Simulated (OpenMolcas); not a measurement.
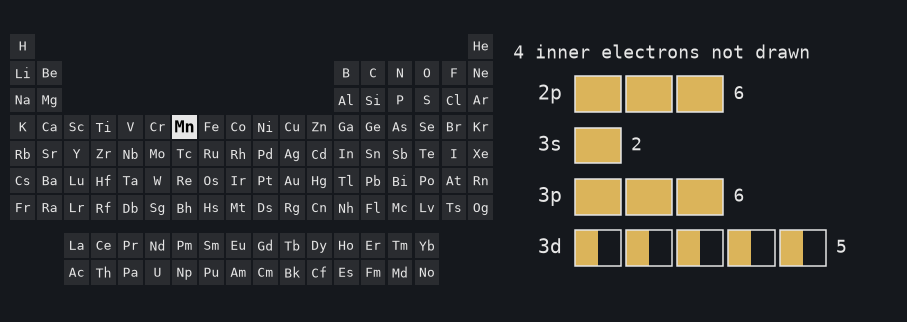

Left, the place of manganese in the periodic table; right, the outer shells of the leading configuration of the lowest level: a box for each of the 2l + 1 orbitals, shaded by the share of the shell that is filled, with the electron count at the right.

## Mn²⁺: multiconfigurational calculation (part 1 of 2)

Mn²⁺, among 5 point charges of −2.5 e at 1.93 Å, trigonal bipyramid (D3h), axial distortion 0.98, whose field is part of the energies. Computed at this level: state-averaged CASSCF, active space 5 electrons in the shell 3d, basis ANO-RCC-VTZP, DKH2 scalar Hamiltonian, spin-orbit coupling by RASSI with atomic mean-field integrals (OpenMolcas).

**The input**
```
&GATEWAY
Coord
1

Mn 0.0 0.0 0.0
Basis=ANO-RCC-VTZP
Group=NoSym
NoMove
AngMom=0.0 0.0 0.0
AMFI
XField
5 Angstrom 0
1.930000 0.000000 0.000000 -2.500000
-0.965000 1.671429 0.000000 -2.500000
-0.965000 -1.671429 0.000000 -2.500000
0.000000 0.000000 1.891400 -2.500000
0.000000 0.000000 -1.891400 -2.500000
&SEWARD
&RASSCF
FileOrb=start.orb
Symmetry=1
Spin=6
nActEl=5 0 0
Inactive=9
Ras2=5
CIRoot=1 1 1
SDav=1
CIMx=300
Iter=120 100
PrWF=0.3
OrbListing=Nothing
MaxOrb=0
SupSym
1
15 10 11 12 13 14 27 28 29 30 31 32 33 34 35 36
>>> COPY $Project.JobIph JOB001
&RASSCF
FileOrb=start.orb
Symmetry=1
Spin=4
nActEl=5 0 0
Inactive=9
Ras2=5
CIRoot=24 24 1
SDav=24
CIMx=300
Iter=120 100
PrWF=0.3
OrbListing=Nothing
MaxOrb=0
SupSym
1
15 10 11 12 13 14 27 28 29 30 31 32 33 34 35 36
>>> COPY $Project.JobIph JOB002
&RASSCF
FileOrb=start.orb
Symmetry=1
Spin=2
nActEl=5 0 0
Inactive=9
Ras2=5
CIRoot=75 75 1
SDav=75
CIMx=300
Iter=120 100
PrWF=0.3
OrbListing=Nothing
MaxOrb=0
SupSym
1
15 10 11 12 13 14 27 28 29 30 31 32 33 34 35 36
LevShft=1.5
>>> COPY $Project.JobIph JOB003
&RASSI
NrOfJobIphs=3 1 24 75
1
1 2 3 4 5 6 7 8 9 10 11 12 13 14 15 16 17 18 19 20 21 22 23 24
1 2 3 4 5 6 7 8 9 10 11 12 13 14 15 16 17 18 19 20 21 22 23 24 25 26 27
28 29 30 31 32 33 34 35 36 37 38 39 40 41 42 43 44 45 46 47 48 49 50 51
52 53 54 55 56 57 58 59 60 61 62 63 64 65 66 67 68 69 70 71 72 73 74 75
IphNames
JOB001
JOB002
JOB003
EJob
SpinOrbit
DIPRint=1.0
SOCoupling=1000.0
Subsets=2
Property=9
'ANGMOM' 1 'ANGMOM' 2 'ANGMOM' 3 'MLTPL  1' 1 'MLTPL  1' 2 'MLTPL  1' 3
'AMFI' 1 'AMFI' 2 'AMFI' 3
SOProperty=3
'ANGMOM' 1 'ANGMOM' 2 'ANGMOM' 3
```

The file start.orb holds starting orbitals from an earlier step. A driver script formed the levels outside the program, from RASSI's spin-orbit matrix and the active-space energies, averaged over the components of each term or state.

**Output (extracts)**
```
--- SEWARD ---
Basis set label: MN.ANO-RCC...6S5P3D2F1G.

      Electronic valence basis set:
      ------------------
      Associated Effective Charge  25.000000 au
      Associated Actual Charge     25.000000 au
      Nuclear Model: Point charge

      Shell  nPrim  nBasis  Cartesian Spherical Contaminant
         s      21       6        X
         p      15       5        X
         d      10       3                 X
         f       6       2                 X
         g       4       1                 X
                  Relativistic Douglas-Kroll-Hess integrals:
                    - DKH order of Hamiltonian: 2
                    - DKH order of Properties : 0
                  Atomic mean-field integrals
--- RASSCF ---
Wave function specifications:
      -----------------------------

      Number of closed shell electrons          18
      Number of electrons in active shells       5
      Max number of holes in RAS1 space          0
      Max nr of electrons in RAS3 space          0
      Number of inactive orbitals                9
      Number of active orbitals                  5
      Number of secondary orbitals              45
      Spin quantum number                      2.5
      State symmetry                             1
Orbital specifications:
      -----------------------

      Symmetry species                           1
                                                 a
      Frozen orbitals                            0
      Inactive orbitals                          9
      Active orbitals                            5
      RAS1 orbitals                              0
      RAS2 orbitals                              5
      RAS3 orbitals                              0
      Secondary orbitals                        45
      Deleted orbitals                           0
      Number of basis functions                 59
      Number of CSFs                             1
      Number of root(s) required                 1
      Iter CI   SX   CI       RASSCF       Energy    max ROT     max BLB   max BLB  Level Ln srch  Step   QN
          iter iter root      energy       change     param      element    value   shift minimum  type update
 Nr of preliminary CI iterations:   1
      Total energies have been shifted. Add                -1000.00 au
        1   1   15    1  -163.50249631    0.00E+00   1.59E-01*  12  29 1  1.51E-01*  0.00   0.00    SX    NO
        2   1   17    1  -163.51778774   -1.53E-02* -2.19E-01*   7  21 1  1.14E-01*  0.00   0.00    SX    NO
        3   1   14    1  -163.46133588    5.65E-02*  2.16E-01*   9  23 1 -1.75E-01*  0.00   0.00    SX    NO
        4   1   18    1  -163.49796512   -3.66E-02* -2.65E-01*   9  23 1  2.01E-01*  0.00   0.00    SX    NO
        5   1   13    1  -163.40086513    9.71E-02* -8.26E-02    9  23 1 -2.59E-01*  0.00   0.35    LS   YES
        6   1   15    1  -163.49367961   -9.28E-02* -1.20E-01*   9  23 1 -1.05E-01*  0.00   2.09    QN   YES
        7   1   15    1  -163.53082801   -3.71E-02*  2.16E-02   11  28 1  1.19E-02*  0.00   1.04    QN   YES
        8   1   15    1  -163.53105447   -2.26E-04*  9.84E-03    9  23 1  5.09E-03*  0.00   0.68    QN   YES
        9   1   13    1  -163.53116177   -1.07E-04* -2.17E-03    5  23 1 -1.91E-03*  0.00   0.83    QN   YES
       10   1   12    1  -163.53117182   -1.00E-05* -1.15E-03   10  32 1 -5.96E-04*  0.00   0.79    QN   YES
       11   1   12    1  -163.53117368   -1.86E-06*  1.64E-04    5  23 1  1.92E-04*  0.00   0.88    QN   YES
       12   1    9    1  -163.53117377   -8.78E-08* -4.95E-05   12  34 1  5.26E-05   0.00   0.86    QN   YES
       13   1    7    1  -163.53117377   -4.30E-09   1.18E-05   12  29 1 -7.61E-06   0.00   0.90    QN   YES
      Convergence after 13 iterations
       14   1    7    1  -163.53117377   -1.50E-10   1.18E-05    5  23 1  2.27E-06   0.00   0.90    QN   YES
      Natural orbitals and occupation numbers for root  1
      sym 1:   1.000000   1.000000   1.000000   1.000000   1.000000
::    RASSCF root number  1 Total energy:  -1163.53117377
--- RASSCF ---
Wave function specifications:
      -----------------------------

      Number of closed shell electrons          18
      Number of electrons in active shells       5
      Max number of holes in RAS1 space          0
      Max nr of electrons in RAS3 space          0
      Number of inactive orbitals                9
      Number of active orbitals                  5
      Number of secondary orbitals              45
      Spin quantum number                      1.5
      State symmetry                             1
Orbital specifications:
      -----------------------

      Symmetry species                           1
                                                 a
      Frozen orbitals                            0
      Inactive orbitals                          9
      Active orbitals                            5
      RAS1 orbitals                              0
      RAS2 orbitals                              5
      RAS3 orbitals                              0
      Secondary orbitals                        45
      Deleted orbitals                           0
      Number of basis functions                 59
      Number of CSFs                            24
      Number of root(s) required                24
      Iter CI   SX   CI       RASSCF       Energy    max ROT     max BLB   max BLB  Level Ln srch  Step   QN
          iter iter root      energy       change     param      element    value   shift minimum  type update
 Nr of preliminary CI iterations:   1
      Total energies have been shifted. Add                -1000.00 au
        1   1    9    0  -163.34759199    0.00E+00  -8.20E-02   10  27 1 -2.22E-02*  0.00   0.00    SX    NO
        2   1   15    0  -163.34355379    4.04E-03* -1.03E-01*   9  23 1 -5.74E-02*  0.00   0.00    SX    NO
        3   1   16    0  -163.34117601    2.38E-03*  1.75E-01*   9  23 1  7.84E-02*  0.00   0.00    SX    NO
        4   1   15    0  -163.31140640    2.98E-02*  1.86E-01*   9  23 1 -1.38E-01*  0.00   0.00    SX    NO
        5   1   17    0  -163.32284537   -1.14E-02* -1.27E-01*   9  23 1  1.69E-01*  0.00   0.52    SX   YES
        6   1   15    0  -163.34355225   -2.07E-02*  2.49E-02   11  28 1  3.41E-02*  0.00   0.71    QN   YES
        7   1   15    0  -163.34725197   -3.70E-03*  4.33E-02    7  21 1 -3.12E-02*  0.00   2.06    QN   YES
        8   1   14    0  -163.34991386   -2.66E-03*  6.59E-03    7  21 1 -5.62E-03*  0.00   0.93    QN   YES
        9   1   13    0  -163.34997692   -6.31E-05*  1.30E-03    9  23 1 -1.46E-03*  0.00   0.93    QN   YES
       10   1   11    0  -163.34997976   -2.84E-06*  1.58E-04   14  36 1  1.59E-04*  0.00   0.90    QN   YES
       11   1    9    0  -163.34997982   -6.27E-08* -3.75E-05   13  30 1 -1.61E-05   0.00   0.93    QN   YES
       12   1    9    0  -163.34997982   -1.98E-09   6.10E-06    7  21 1 -1.08E-05   0.00   0.84    QN   YES
      Convergence after 12 iterations
       13   1    9    0  -163.34997982   -1.31E-10   6.10E-06    6  16 1 -6.05E-07   0.00   0.84    QN   YES
      Natural orbitals and occupation numbers for root  1
      sym 1:   0.958149   1.892739   0.103994   1.041851   1.003267
      Natural orbitals and occupation numbers for root  2
      sym 1:   0.958149   1.892739   1.041851   0.103994   1.003267
      Natural orbitals and occupation numbers for root  3
      sym 1:   1.000000   1.000000   0.645405   1.000000   1.354595
::    RASSCF root number  1 Total energy:  -1163.41250350
::    RASSCF root number  2 Total energy:  -1163.41250350
::    RASSCF root number  3 Total energy:  -1163.39616587
::    RASSCF root number  4 Total energy:  -1163.39616587
::    RASSCF root number  5 Total energy:  -1163.38964440
::    RASSCF root number  6 Total energy:  -1163.38964440
::    RASSCF root number  7 Total energy:  -1163.38783591
::    RASSCF root number  8 Total energy:  -1163.38727318
::    RASSCF root number  9 Total energy:  -1163.38727318
::    RASSCF root number 10 Total energy:  -1163.36708931
::    RASSCF root number 11 Total energy:  -1163.36503013
::    RASSCF root number 12 Total energy:  -1163.36503013
::    RASSCF root number 13 Total energy:  -1163.36100625
::    RASSCF root number 14 Total energy:  -1163.36100625
::    RASSCF root number 15 Total energy:  -1163.35044063
::    RASSCF root number 16 Total energy:  -1163.34291564
::    RASSCF root number 17 Total energy:  -1163.34291564
::    RASSCF root number 18 Total energy:  -1163.30052412
::    RASSCF root number 19 Total energy:  -1163.29636668
::    RASSCF root number 20 Total energy:  -1163.29636668
::    RASSCF root number 21 Total energy:  -1163.28249707
::    RASSCF root number 22 Total energy:  -1163.28249707
::    RASSCF root number 23 Total energy:  -1163.26341018
::    RASSCF root number 24 Total energy:  -1163.26341017
--- RASSCF ---
Wave function specifications:
      -----------------------------

      Number of closed shell electrons          18
      Number of electrons in active shells       5
      Max number of holes in RAS1 space          0
      Max nr of electrons in RAS3 space          0
      Number of inactive orbitals                9
      Number of active orbitals                  5
      Number of secondary orbitals              45
      Spin quantum number                      0.5
      State symmetry                             1
Orbital specifications:
      -----------------------

      Symmetry species                           1
                                                 a
      Frozen orbitals                            0
      Inactive orbitals                          9
      Active orbitals                            5
      RAS1 orbitals                              0
      RAS2 orbitals                              5
      RAS3 orbitals                              0
      Secondary orbitals                        45
      Deleted orbitals                           0
      Number of basis functions                 59
      Number of CSFs                            75
      Number of root(s) required                75
      Iter CI   SX   CI       RASSCF       Energy    max ROT     max BLB   max BLB  Level Ln srch  Step   QN
          iter iter root      energy       change     param      element    value   shift minimum  type update
 Nr of preliminary CI iterations:   1
      Total energies have been shifted. Add                -1000.00 au
        1   1   10    0  -163.24272962    0.00E+00  -1.15E-02   14  31 1 -1.35E-02*  0.45   0.00    SX    NO
        2   1   11    0  -163.24348201   -7.52E-04* -2.07E-03    8  22 1 -1.48E-02*  0.44   0.00    SX    NO
        3   1   11    0  -163.24360329   -1.21E-04*  2.31E-03    9  23 1  2.89E-03*  0.44   0.00    SX    NO
        4   1   10    0  -163.24362746   -2.42E-05* -5.49E-04    7  21 1 -3.39E-03*  0.44   0.00    SX    NO
        5   1   10    0  -163.24363308   -5.62E-06* -4.17E-04    7  21 1  1.14E-03*  0.44   0.72    QN   YES
        6   1    7    0  -163.24363492   -1.84E-06*  2.10E-04   11  28 1 -1.42E-04*  0.44   1.18    QN   YES
        7   1    7    0  -163.24363508   -1.57E-07* -7.61E-05    9  23 1 -5.85E-05   0.44   1.30    QN   YES
        8   1    6    0  -163.24363509   -1.89E-08* -2.31E-05   14  31 1  2.11E-05   0.44   1.16    QN   YES
        9   1    5    0  -163.24363510   -1.40E-09  -9.20E-06   14  31 1  5.32E-06   0.44   1.31    QN   YES
      Convergence after  9 iterations
       10   1    5    0  -163.24363510   -1.61E-10  -9.20E-06    7  21 1  1.42E-06   0.44   1.31    QN   YES
      Natural orbitals and occupation numbers for root  1
      sym 1:   1.439180   1.000000   1.439180   0.121640   1.000000
      Natural orbitals and occupation numbers for root  2
      sym 1:   1.439180   1.000000   1.439180   0.121640   1.000000
      Natural orbitals and occupation numbers for root  3
      sym 1:   0.520318   1.615584   1.615584   0.180436   1.068078
::    RASSCF root number  1 Total energy:  -1163.34924601
::    RASSCF root number  2 Total energy:  -1163.34924601
::    RASSCF root number  3 Total energy:  -1163.34709168
::    RASSCF root number  4 Total energy:  -1163.34709167
::    RASSCF root number  5 Total energy:  -1163.34168927
::    RASSCF root number  6 Total energy:  -1163.34168927
::    RASSCF root number  7 Total energy:  -1163.34167266
::    RASSCF root number  8 Total energy:  -1163.34167266
::    RASSCF root number  9 Total energy:  -1163.33303853
::    RASSCF root number 10 Total energy:  -1163.33163508
::    RASSCF root number 11 Total energy:  -1163.33163508
::    RASSCF root number 12 Total energy:  -1163.33087498
::    RASSCF root number 13 Total energy:  -1163.33087498
::    RASSCF root number 14 Total energy:  -1163.32914821
::    RASSCF root number 15 Total energy:  -1163.32914821
::    RASSCF root number 16 Total energy:  -1163.31465051
::    RASSCF root number 17 Total energy:  -1163.31465051
::    RASSCF root number 18 Total energy:  -1163.30790289
::    RASSCF root number 19 Total energy:  -1163.30707856
::    RASSCF root number 20 Total energy:  -1163.30202103
::    RASSCF root number 21 Total energy:  -1163.30202103
::    RASSCF root number 22 Total energy:  -1163.30169329
::    RASSCF root number 23 Total energy:  -1163.30169329
::    RASSCF root number 24 Total energy:  -1163.29807338
::    RASSCF root number 25 Total energy:  -1163.29807338
::    RASSCF root number 26 Total energy:  -1163.29334564
::    RASSCF root number 27 Total energy:  -1163.29334563
::    RASSCF root number 28 Total energy:  -1163.28868895
::    RASSCF root number 29 Total energy:  -1163.28868895
::    RASSCF root number 30 Total energy:  -1163.28696108
```

(Continued in part 2.) Outcome of the run: converged.

Run time: the OpenMolcas run behind this took 89 s of wall time on one thread (processor not recorded).
